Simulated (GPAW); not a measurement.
# Bands of LiCl along high-symmetry lines

LiCl in the cubic space group Fm3̄m, with a = 5.143 Å. The bands below were calculated in GPAW with the LDA functional (a plane-wave cutoff of 600 eV). Dots are the computed points. Zero is the top of the valence band.

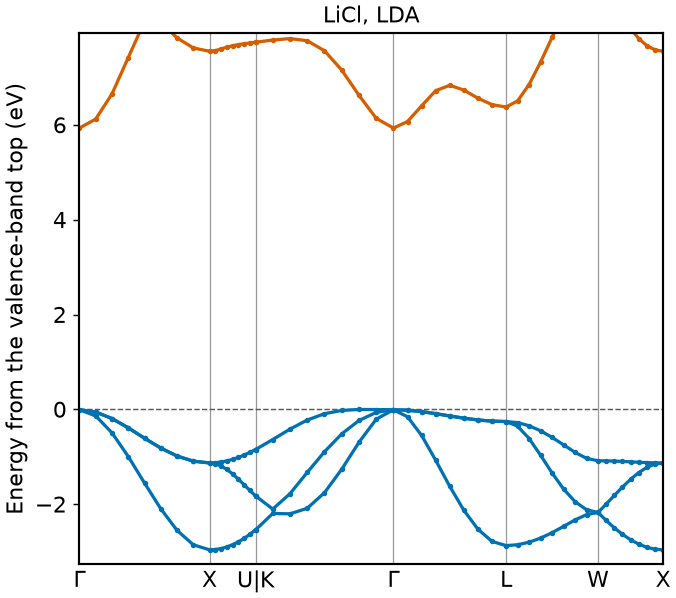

**Where on the path does the valence band peak?** Between Γ and K (about 25 % of the way from Γ).

**Where does the lowest empty state lie?** At Γ.

**Is the gap on this path direct, and how large is it?** It is indirect, but only by 5 meV: 5.94 eV.

Gaps from LDA tend to fall short of measured ones, often by a third or more.

Measured cost of this study's runs, whether or not they are used above (GPAW, LDA, LiCl, 2 atoms, cutoff 600 eV), all on 4 MPI ranks of Intel Xeon Platinum 8259CL at 2.50GHz (Skylake/Cascade Lake), shared host:

| run | k-mesh | wall time |
| --- | --- | --- |
| SCF | 8×8×8 | 11 s |
| bands | – | 13 s |

Each time is that of one step. Some steps read the files of earlier runs, which need not all be listed here.
